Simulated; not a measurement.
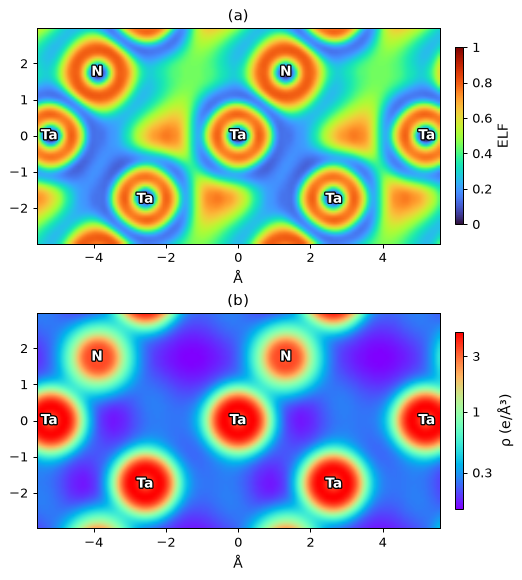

Figure. Ta2N. (a) ELF; (b) valence electron density on the (110) plane of the conventional cell.

Space group P-3m1; a point of a scan over the structure, not its minimum; a structure from a database of computed crystals, not necessarily the ambient phase; computed pressure about −15 GPa in this cell; computed without spin polarisation; PAW files of the earlier set (soft_1).

These are results of DFT PBEsol, scalar-relativistic, plane waves, PAW, not measurements.

Core electrons are frozen (PAW), and the valence fields are smoothed inside the atomic spheres.

The calculation's input:

```
crystal:
  lattice:
    - [3.0454391802, 0.0, 0.0]
    - [-1.5227195901, 2.6374276957, 0.0]
    - [0.0, 0.0, 5.2241463697]
  atoms:
    - { symbol: Ta, position: [0.6666666667, 0.3333333333, 0.7463700642] }
    - { symbol: Ta, position: [0.3333333333, 0.6666666667, 0.2536299358] }
    - { symbol: "N", position: [0.0, 0.0, 0.0] }
basis:
  ecutwfc: 520.0
kpoints:
  mp_grid: { grid: [18, 18, 10] }
hamiltonian:
  xc: pbesol
  pseudopotentials: { kind: paw, paw: { folder: soft_1 } }
scf:
  occupations: { method: gaussian, width: 0.15 }
output:
  forces: true
  stress: true
  eigenvalues: true
  write_density: true
  write_potential: true
  elf: true
  volumetric_format: npy
```

Launched as:

```sh
dft run input.yaml --threads 2 --pin off --max-ram 4096MiB --backend cpu --events-out ev --progress --plain --runs-dir out
```

Below, planes, directions and counts refer to the conventional cell (a = 3.05 Å, b = 3.05 Å, c = 5.22 Å, α = 90.00°, β = 90.00°, γ = 120.00°).

What does the map show?

The section cuts through Ta and N sites.
Ta–N (2.20 Å): ρ at the midpoint is about 0.57 e/Å³; the ELF peaks at about 0.80 in the valence shell of N, 0.7 Å from its nucleus, and drops to about 0.15 between the two atoms; no shared electron pair shows on this line.
Ta–Ta (3.12 Å): the density is about 0.24 e/Å³ at the midpoint; the ELF is about 0.35 at the midpoint.
Ta–Ta (3.18 Å): ρ at the midpoint is about 0.22 e/Å³; the ELF is about 0.20 at the midpoint (no localised pair shows between them).
Between the atoms the lowest density in this plane is 0.15 e/Å³.
The ELF has a maximum of about 0.75 in the space between the atoms, 1.8 Å from four Ta atoms, on no atom or two-centre bond.
The features right at Ta lie inside the PAW spheres, where the map follows smoothed inner orbitals and isn't to be read closely.

Run time: the PBEsol single point behind this (3 atoms in its input) took 6.2 s of wall time on 2 threads of Intel Xeon 6975P-C (Granite Rapids), with a peak memory of 0.59 GiB. The host was shared with other jobs. The program was a development build.
